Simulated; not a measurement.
## AlP (F-43m): stress along the axis against strain, fitted and tested on a withheld row

The database entry behind the starting cell differs from later determinations by our own check (0.1 to 0.3 % short, probably kX units), so it need not match the best structure at ambient conditions.

System: AlP (F-43m), 1 Al and 1 P in the cell. From the study “AlP (F-43m) under uniaxial strain along [110]”.

Method: DFT LDA, scalar-relativistic, plane waves, PAW; PAW set soft_1. Settings shared by all rows: cutoff 420 eV. The PAW files were made for PBE; the program adapts parts of them to the functional of the run, but their partial waves stay those of PBE, an approximation that was not tested in this session. Only the zone centre was solved, so an instability at another wavevector cannot show here.

Stress is positive in compression; energies are extrapolated to zero smearing, and E0 is that at rest; the edges not held and the atoms are relaxed in each cell.

Results; the value marked ? is withheld:

```csv
strain (%),stress along the axis (GPa)
-4,5.47
-3,?
-2,2.63
-1,1.29
0,0.00
1,-1.24
2,-2.43
3,-3.57
4,-4.67
```

Q: What stress along the axis should the row at strain = -3 % hold? Fit a suitable law to the other rows.

**Law.** Hooke's law makes the stress proportional to the strain at first, and higher-order elasticity bends the line, so a cubic is fitted; stress is positive in compression. In symbols, σ = c0 + c1 x + c2 x² + c3 x³, x in %, with stress along the axis in GPa.

**Fit.** Least squares on 8 rows gives c0 = 1.8227e-4, c1 = -1.2639, c2 = 0.025023 and c3 = -2.1797e-4.

| strain (%) | computed | fit | computed − fit |
| --- | --- | --- | --- |
| -4 | 5.47 | 5.470 | 0.000 |
| -2 | 2.63 | 2.630 | 0.000 |
| -1 | 1.29 | 1.289 | 0.001 |
| 0 | 0.00 | 0.000 | 0.000 |
| 1 | -1.24 | -1.239 | -0.001 |
| 2 | -2.43 | -2.429 | -0.001 |
| 3 | -3.57 | -3.572 | 0.002 |
| 4 | -4.67 | -4.669 | -0.001 |

The slope at zero strain gives a Young’s modulus of −100 c1 = 126 GPa along [110].

**Prediction.** At strain = -3 % the law predicts 4.023 GPa. The computed value is 4.02 GPa, within one unit of its last digit of the prediction. The row lies between fitted rows, so this is an interpolation. The miss is of the size of the rounding of the printed values.

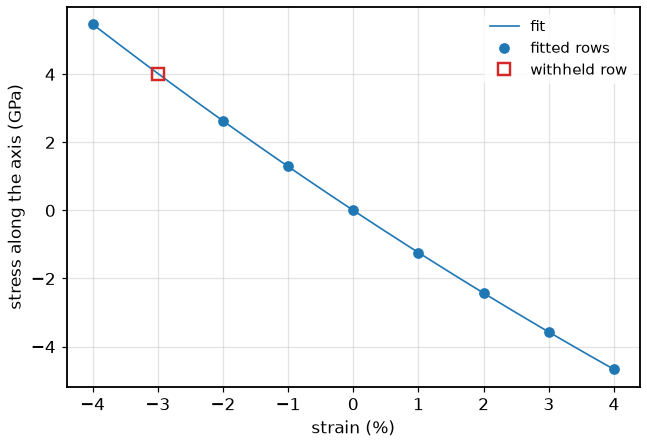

The rows, the fitted law and the withheld row.

Wall times in the study that this comes from, which may hold more runs than are used here (LDA, AlP, 2 atoms, cutoff 420 eV), all on 4 threads of Arm Neoverse V2, shared host:

| run | k-mesh | runs | wall time |
| --- | --- | --- | --- |
| cell relaxation | 8×8×8 | 1 | 1.4 s |
| cell relaxation | 12×12×12 | 9 | 1.8 to 12 s each |
| DFPT phonons | 12×12×12 | 9 | 13 to 16 s each |

[Logs are printed without paths, hosts, clocks, repeated set-up lines and the standing remarks that a program may print on its own settings, such as how far it seeks lower states.]

[Hosts, paths, dates, database ids (printed as entryN), source tags and the programs' standing remarks are cut or masked in the printed files.]
